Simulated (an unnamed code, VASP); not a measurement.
**Cross-check of SnS2 (Berndtite-2T) between VASP and the unnamed code**

One calculation is typed for both programs; each brings its own data sets and cutoff. How far apart do they land?

Calculated with the unnamed code; plane waves, with VASP 6.6.1 beside it; dielectric response at LDA.

The database entry behind the starting cell differs from later determinations by our own check (c about 0.5 % short), so it need not match the best structure at ambient conditions.

In doubt: the program warns that the response may not be converged on this k-mesh, which bears on dielectric and field responses.

## 1. The structure

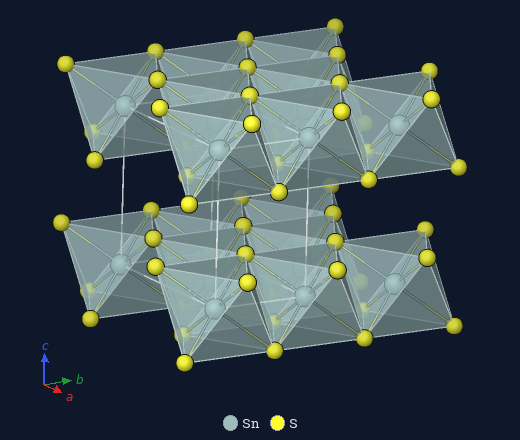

The starting structure, seen slightly off an axis (tin teal, sulfur yellow). 1×2×1 cells are drawn. This picture shows the conventional cell, with its axes. Some periodic images of atoms are drawn too.

## 2. VASP: dielectric response, LDA

The response to a field tests empty states and converges slowly with the mesh.

Lines of VASP's logs that name or quote its potential files are left out.

INCAR

```
SYSTEM = SnS2
PREC = Accurate
ENCUT = 400
EDIFF = 1E-08
NELM = 100
ISMEAR = 0
SIGMA = 0.01
LREAL = .FALSE.
ALGO = Normal
GGA = CA
NBANDS = 19
LWAVE = .FALSE.
LCHARG = .FALSE.
KPAR = 2
LEPSILON = .TRUE.
```

POSCAR

```
SnS2
1.0
    3.6355420478      0.0000000000      0.0000000000
   -1.8177710239      3.1484717700      0.0000000000
    0.0000000000      0.0000000000      5.7009878329
Sn S
1 2
Direct
    0.0000000000      0.0000000000      0.0000000000
    0.6656750506      0.3313501010      0.7424622842
    0.3343249494      0.6686498990      0.2575377158
```

KPOINTS

```
Automatic mesh
0
Gamma
14 14 8
0 0 0
```

Potentials, in the order of the species: Sn_d and S (PBE family, release 64).

The run is started by

```sh
mpirun -np 2 vasp_std
```

Numbers of over 12 decimals in the logs are rounded to 6 here.

What it wrote:

```text
[banner, memory and clock lines left out]
running    2 mpi-ranks, on    1 nodes
 distrk:  each k-point on    1 cores,    2 groups
 distr:  one band on    1 cores,    1 groups

 POSCAR found type information on POSCAR SnS
 POSCAR found :  2 types and       3 ions
|                                                                             |
|               ----> ADVICE to this user running VASP <----                  |
|                                                                             |
|     You enforced a specific xc type in the INCAR file but a different       |
|     [... a line on the potential file left out ...]
|     I HOPE YOU KNOW WHAT YOU ARE DOING!                                     |
|                                                                             |

 LDA part: xc-table for (Slater(with rela. corr.)+CA(PZ))
 , standard interpolation
 POSCAR, INCAR and KPOINTS ok, starting setup
 FFT: planning ... GRIDC
 FFT: planning ... GRID_SOFT
 FFT: planning ... GRID
 WAVECAR not read
 entering main loop
       N       E                     dE             d eps       ncg     rms          rms(c)
DAV:   1     0.187308434581E+03    0.18731E+03   -0.10868E+04 16720   0.139E+03
DAV:   2     0.551367807518E+01   -0.18179E+03   -0.17567E+03 17619   0.362E+02
DAV:   3    -0.149285505496E+02   -0.20442E+02   -0.19937E+02 20131   0.112E+02
DAV:   4    -0.156191445854E+02   -0.69059E+00   -0.68931E+00 20227   0.217E+01
DAV:   5    -0.156380322684E+02   -0.18888E-01   -0.18886E-01 23258   0.359E+00    0.831E+00
DAV:   6    -0.151848069879E+02    0.45323E+00   -0.93220E-01 24710   0.118E+01    0.570E+00
DAV:   7    -0.151458856530E+02    0.38921E-01   -0.25481E-01 21320   0.367E+00    0.154E+00
DAV:   8    -0.151419546439E+02    0.39310E-02   -0.24282E-02 21992   0.152E+00    0.661E-01
DAV:   9    -0.151415383297E+02    0.41631E-03   -0.18288E-03 18376   0.338E-01    0.132E-01
DAV:  10    -0.151415272962E+02    0.11034E-04   -0.25898E-04 20452   0.981E-02    0.651E-02
DAV:  11    -0.151415301240E+02   -0.28278E-05   -0.17514E-05 18029   0.276E-02    0.118E-02
DAV:  12    -0.151415302532E+02   -0.12922E-06   -0.11064E-06 22665   0.873E-03    0.600E-03
DAV:  13    -0.151415303552E+02   -0.10196E-06   -0.38147E-07 19918   0.478E-03    0.188E-03
DAV:  14    -0.151415303533E+02    0.18804E-08   -0.51894E-08 18389   0.144E-03
   1 F= -.15141530E+02 E0= -.15141530E+02  d E =-.260818E-65
 Linear response reoptimize wavefunctions to high precision
DAV:   1    -0.151415303534E+02   -0.95497E-10   -0.46261E-09 17740   0.530E-04
DAV:   2    -0.151415303535E+02   -0.25011E-10   -0.18636E-10 10098   0.105E-04
 Linear response G [H, r] |phi>, progress :
  Direction:   1
       N       E                     dE             d eps       ncg     rms
RMM:   1    -0.468844113901E+02   -0.46884E+02    0.10328E+03 18962   0.307E+02
RMM:   2    -0.821462797575E+02   -0.35262E+02   -0.49281E+01 33169   0.423E+01
RMM:   3    -0.827386511805E+02   -0.59237E+00   -0.19755E+00 32514   0.124E+01
RMM:   4    -0.828075046731E+02   -0.68853E-01   -0.20109E-01 34494   0.381E+00
RMM:   5    -0.828149501843E+02   -0.74455E-02   -0.22431E-02 35480   0.148E+00
RMM:   6    -0.828180938847E+02   -0.31437E-02   -0.10971E-02 35870   0.588E-01
RMM:   7    -0.828182976331E+02   -0.20375E-03   -0.13195E-03 35971   0.259E-01
RMM:   8    -0.828184061381E+02   -0.10850E-03   -0.33762E-04 36312   0.108E-01
RMM:   9    -0.828184464032E+02   -0.40265E-04   -0.29675E-04 36706   0.496E-02
RMM:  10    -0.828184622810E+02   -0.15878E-04    0.42351E-06 36814   0.226E-02
RMM:  11    -0.828184669154E+02   -0.46344E-05   -0.22591E-04 34909   0.111E-02
RMM:  12    -0.828184761325E+02   -0.92171E-05   -0.65712E-05 29548   0.579E-03
RMM:  13    -0.828184572409E+02    0.18892E-04    0.19543E-04 25405   0.328E-03
RMM:  14    -0.828184698876E+02   -0.12647E-04   -0.23861E-05 22891   0.207E-03
RMM:  15    -0.828184564916E+02    0.13396E-04    0.18555E-04 21087   0.146E-03
RMM:  16    -0.828184654216E+02   -0.89300E-05    0.20201E-05 20078   0.116E-03
RMM:  17    -0.828184552826E+02    0.10139E-04    0.21635E-04 19445   0.100E-03
RMM:  18    -0.828184590919E+02   -0.38093E-05    0.11009E-04 18982   0.913E-04
RMM:  19    -0.828184549053E+02    0.41866E-05    0.16406E-04 18392   0.860E-04
RMM:  20    -0.828184572976E+02   -0.23923E-05    0.14515E-04 17877   0.833E-04
RMM:  21    -0.828184540989E+02    0.31987E-05    0.65589E-05 17575   0.816E-04
RMM:  22    -0.828184598532E+02   -0.57543E-05    0.13438E-04 17145   0.807E-04
 Linear response G [H, r] |phi>, progress :
  Direction:   2
       N       E                     dE             d eps       ncg     rms
RMM:   1    -0.470734181948E+02   -0.47073E+02    0.10292E+03 19004   0.307E+02
RMM:   2    -0.822189735680E+02   -0.35146E+02   -0.50173E+01 33319   0.422E+01
[...]
RMM:   1    -0.551214869763E+02   -0.55121E+02    0.10062E+03 19299   0.309E+02
RMM:   2    -0.823573842260E+02   -0.27236E+02   -0.49630E+01 33227   0.414E+01
RMM:   3    -0.828776345443E+02   -0.52025E+00   -0.19049E+00 32888   0.117E+01
RMM:   4    -0.829326044145E+02   -0.54970E-01   -0.18995E-01 34727   0.364E+00
RMM:   5    -0.829366836075E+02   -0.40792E-02   -0.86801E-03 35600   0.136E+00
RMM:   6    -0.829402505954E+02   -0.35670E-02   -0.80029E-03 36595   0.513E-01
[...]
RMM:   7    -0.163590448653E+01   -0.71522E-06   -0.35973E-06 34910   0.548E-03
RMM:   8    -0.163590452840E+01   -0.41871E-07   -0.32541E-07 33091   0.166E-03
RMM:   9    -0.163590453013E+01   -0.17305E-08   -0.41010E-07 27920   0.629E-04
RMM:  10    -0.163590453364E+01   -0.35051E-08   -0.24215E-07 19977   0.310E-04
RMM:  11    -0.163590453434E+01   -0.70335E-09    0.36293E-08 15886   0.188E-04
 change of polarisation eV/A/(eV/A) component  2 :    -0.404     3.272     0.005
 dielectric tensor                  component  2 :    -1.119    10.073     0.015
 Linear response to external field (no local field effect), progress :
  Direction:   3
       N       E                     dE             d eps       ncg     rms          rms(c)
RMM:   1    -0.698126617937E+00   -0.69813E+00    0.25267E-01 22149   0.946E+00
RMM:   2    -0.162539091564E+01   -0.92726E+00   -0.20378E-01 33299   0.234E+00
RMM:   3    -0.163492872734E+01   -0.95378E-02   -0.89579E-03 32747   0.484E-01
RMM:   4    -0.163512330338E+01   -0.19458E-03   -0.54327E-04 33129   0.130E-01
RMM:   5    -0.163514151686E+01   -0.18213E-04   -0.68703E-05 34352   0.374E-02
RMM:   6    -0.163514274898E+01   -0.12321E-05   -0.57154E-06 33945   0.114E-02
RMM:   7    -0.163514298938E+01   -0.24040E-06   -0.10204E-06 34369   0.383E-03
RMM:   8    -0.163514300598E+01   -0.16600E-07    0.87244E-08 32764   0.127E-03
RMM:   9    -0.163514300290E+01    0.30865E-08    0.39365E-07 27954   0.480E-04
RMM:  10    -0.163514300788E+01   -0.49779E-08   -0.75038E-08 20178   0.236E-04
 change of polarisation eV/A/(eV/A) component  3 :     0.018     0.005     3.270
 dielectric tensor                  component  3 :     0.050     0.015    10.068
 Linear response to external field, progress :
  Direction:   1
       N       E                     dE             d eps       ncg     rms          rms(c)
RMM:   1    -0.663593396785E+00   -0.66359E+00    0.11797E+00 21772   0.101E+01
RMM:   2    -0.162423575086E+01   -0.96064E+00   -0.17839E-01 32963   0.234E+00    0.217E+00
RMM:   3    -0.153293298017E+01    0.91303E-01   -0.11246E-01 30708   0.160E+00    0.109E+00
RMM:   4    -0.155781413785E+01   -0.24881E-01   -0.87268E-02 33556   0.133E+00    0.328E-01
RMM:   5    -0.157469963608E+01   -0.16885E-01   -0.68666E-03 31423   0.444E-01    0.103E-01
RMM:   6    -0.157492303135E+01   -0.22340E-03   -0.98569E-04 31680   0.170E-01    0.222E-02
RMM:   7    -0.157588036623E+01   -0.95733E-03   -0.22564E-04 35663   0.693E-02    0.182E-02
RMM:   8    -0.157584384604E+01    0.36520E-04   -0.23884E-05 31556   0.257E-02    0.455E-03
RMM:   9    -0.157585349427E+01   -0.96482E-05   -0.27420E-06 35494   0.867E-03    0.842E-04
RMM:  10    -0.157586566207E+01   -0.12168E-04    0.34939E-06 35390   0.280E-03    0.267E-04
RMM:  11    -0.157585597712E+01    0.96850E-05    0.11541E-06 34492   0.887E-04    0.138E-04
RMM:  12    -0.157585838112E+01   -0.24040E-05    0.78324E-07 31605   0.375E-04    0.156E-05
RMM:  13    -0.157585811672E+01    0.26440E-06    0.23484E-07 27456   0.161E-04    0.269E-05
RMM:  14    -0.157585749239E+01    0.62433E-06    0.32952E-07 19203   0.998E-05    0.363E-06
 change of polarisation eV/A/(eV/A) component  1 :     2.987    -0.398     0.013
 dielectric tensor                  component  1 :     9.283    -1.104     0.037
 Linear response to external field, progress :
  Direction:   2
       N       E                     dE             d eps       ncg     rms          rms(c)
RMM:   1    -0.658132318898E+00   -0.65813E+00    0.12205E+00 21406   0.999E+00
RMM:   2    -0.162373275698E+01   -0.96560E+00   -0.17476E-01 33064   0.235E+00    0.217E+00
RMM:   3    -0.153445683244E+01    0.89276E-01   -0.11090E-01 30650   0.159E+00    0.109E+00
RMM:   4    -0.155994882219E+01   -0.25492E-01   -0.90836E-02 33665   0.134E+00    0.325E-01
RMM:   5    -0.157572461903E+01   -0.15776E-01   -0.68150E-03 31158   0.449E-01    0.968E-02
RMM:   6    -0.157669586366E+01   -0.97124E-03   -0.11032E-03 31699   0.177E-01    0.214E-02
RMM:   7    -0.157750071681E+01   -0.80485E-03   -0.12462E-04 35055   0.608E-02    0.134E-02
RMM:   8    -0.157753456858E+01   -0.33852E-04   -0.87082E-06 32196   0.187E-02    0.264E-03
RMM:   9    -0.157760751582E+01   -0.72947E-04   -0.37018E-07 35070   0.596E-03    0.920E-04
RMM:  10    -0.157759343920E+01    0.14077E-04   -0.20523E-06 34208   0.205E-03    0.335E-04
RMM:  11    -0.157758650047E+01    0.69387E-05   -0.14038E-07 34925   0.705E-04    0.821E-05
RMM:  12    -0.157758707722E+01   -0.57675E-06    0.91514E-07 29481   0.268E-04    0.358E-05
RMM:  13    -0.157758654572E+01    0.53150E-06   -0.87677E-07 18866   0.126E-04    0.131E-05
RMM:  14    -0.157758621584E+01    0.32988E-06    0.15836E-08 14470   0.917E-05    0.356E-06
 change of polarisation eV/A/(eV/A) component  2 :    -0.396     2.990     0.003
 dielectric tensor                  component  2 :    -1.098     9.292     0.010
 Linear response to external field, progress :
  Direction:   3
       N       E                     dE             d eps       ncg     rms          rms(c)
RMM:   1    -0.698126617937E+00   -0.69813E+00    0.25267E-01 22149   0.946E+00
RMM:   2    -0.162539091890E+01   -0.92726E+00   -0.20378E-01 33298   0.234E+00    0.313E+00
RMM:   3    -0.126023387532E+01    0.36516E+00   -0.45237E-01 30562   0.260E+00    0.134E+00
RMM:   4    -0.126369202143E+01   -0.34581E-02   -0.33774E-02 32821   0.910E-01    0.795E-01
RMM:   5    -0.128251683168E+01   -0.18825E-01   -0.14087E-02 29798   0.612E-01    0.139E-01
RMM:   6    -0.128309792874E+01   -0.58110E-03   -0.10887E-03 33671   0.200E-01    0.616E-02
RMM:   7    -0.128704003238E+01   -0.39421E-02   -0.29754E-04 31535   0.924E-02    0.263E-02
RMM:   8    -0.128693663791E+01    0.10339E-03   -0.16440E-05 33316   0.271E-02    0.147E-02
RMM:   9    -0.128702627332E+01   -0.89635E-04   -0.48934E-06 33860   0.118E-02    0.161E-03
RMM:  10    -0.128699529189E+01    0.30981E-04    0.43679E-07 34065   0.403E-03    0.142E-03
RMM:  11    -0.128700750627E+01   -0.12214E-04    0.34125E-06 33268   0.128E-03    0.961E-04
RMM:  12    -0.128700993082E+01   -0.24246E-05    0.80028E-07 34386   0.805E-04    0.108E-04
RMM:  13    -0.128701067445E+01   -0.74363E-06    0.15825E-06 31293   0.272E-04    0.509E-05
RMM:  14    -0.128701072814E+01   -0.53689E-07    0.35165E-07 23703   0.128E-04    0.855E-06
 change of polarisation eV/A/(eV/A) component  3 :     0.005     0.003     2.457
 dielectric tensor                  component  3 :     0.015     0.010     7.813
 Born effective charges drift removed
```

From OUTCAR (step 2):

```text
ion  position               nearest neighbor table
   1  0.000  0.000  0.000-   2 2.56   3 2.56   2 2.56   3 2.56   2 2.57   3 2.57
   2  0.666  0.331  0.742-   1 2.56   1 2.56   1 2.57
   3  0.334  0.669  0.258-   1 2.56   1 2.56   1 2.57

  LATTYP: Found a hexagonal cell.
 ALAT       =     3.6355420478
 C/A-ratio  =     1.5681259515

 Subroutine GETGRP returns: Found  4 space group operations
 (whereof  4 operations were pure point group operations)

The static configuration has the point symmetry C_2h.

 Found    429 irreducible k-points:

   k-points           NKPTS =    429   k-points in BZ     NKDIM =    429   number of bands    NBANDS=     19

   dimension x,y,z NGX =    24 NGY =   24 NGZ =   40
   dimension x,y,z NGXF=    48 NGYF=   48 NGZF=   80

   ENCUT  =  400.0 eV  29.40 Ry    5.42 a.u.   5.93  5.93  9.30*2*pi/ulx,y,z

   NELECT =      26.0000    total number of electrons

 k-points in reciprocal lattice and weights: Automatic mesh
   0.00000000  0.00000000  0.00000000       0.001
   0.07142857 -0.00000000  0.00000000       0.003
   0.00000000  0.07142857  0.00000000       0.001
   0.14285714  0.00000000  0.00000000       0.003
   0.00000000  0.14285714  0.00000000       0.001
   0.21428571  0.00000000  0.00000000       0.003
   0.00000000  0.21428571  0.00000000       0.001
   0.28571429  0.00000000  0.00000000       0.003
   0.00000000  0.28571429  0.00000000       0.001
[...]
0.35714286  0.28571429  0.50000000       0.003
  -0.28571429 -0.35714286  0.50000000       0.001

 average (electrostatic) potential at core
       1-101.0717       2 -85.3829       3 -85.3829

  Total        0.0050472     -0.0151941      0.0050100      0.0000000     -0.0766170      0.0000000
  in kB        0.1239204     -0.3730494      0.1230076      0.0000000     -1.8811207      0.0000000
  external PRESSURE =      -0.0420405 kB  Pullay stress =       0.0000000 kB

  energy-cutoff  :      400.00
  volume of cell :       65.26
      direct lattice vectors                 reciprocal lattice vectors
     3.635542048  0.000000000  0.000000000     0.275062147  0.158807204  0.000000000
    -1.817771024  3.148471770  0.000000000     0.000000000  0.317614409  0.000000000
     0.000000000  0.000000000  5.700987833     0.000000000  0.000000000  0.175408198

 POSITION                                       TOTAL-FORCE (eV/Angst)
 -----------------------------------------------------------------------------------
      0.00000      0.00000      0.00000        -0.000000      0.000000      0.000000
      1.81777      1.04325      4.23277         0.000000      0.033190     -0.002001
     -0.00000      2.10523      1.46822         0.000000     -0.033190      0.002001
 -----------------------------------------------------------------------------------
    total drift:                                0.000000     -0.000000      0.000000

 MACROSCOPIC STATIC DIELECTRIC TENSOR (including local field effects in DFT)
 ------------------------------------------------------
           9.282748     0.000000     0.000000
           0.000000     9.291627     0.009509
           0.000000     0.009510     7.813490
 ------------------------------------------------------

 PIEZOELECTRIC TENSOR (including local field effects)  for field in x, y, z        (C/m^2)
          XX          YY          ZZ          XY          YZ          ZX
  --------------------------------------------------------------------------------
  x     0.00000     0.00000     0.00000     0.00000     0.00000     0.00000
  y     0.00000     0.00000     0.00000     0.00000     0.00000     0.00000
  z     0.00000     0.00000     0.00000     0.00000     0.00000     0.00000

 BORN EFFECTIVE CHARGES (including local field effects) (in |e|, cummulative output)
 ---------------------------------------------------------------------------------
 ion    1
    1     4.91988     0.00000     0.00000
    2     0.00000     4.92492     0.00651
    3     0.00000     0.01006     2.11956
 ion    2
    1    -2.45994     0.00000     0.00000
    2     0.00000    -2.46246    -0.00325
    3     0.00000    -0.00503    -1.05978
 ion    3
    1    -2.45994     0.00000     0.00000
    2     0.00000    -2.46246    -0.00325
    3    -0.00000    -0.00503    -1.05978
```

(Continued in part 2 of 2.)

[Lines on the potential files, build, host, timing and source positions are cut from VASP's logs without a mark.]

[Logs are printed without paths, hosts, clocks, repeated set-up lines and the standing remarks that a program may print on its own settings, such as how far it seeks lower states.]

[Hosts, paths, dates, database ids (printed as entryN), source tags and the programs' standing remarks are cut or masked in the printed files.]
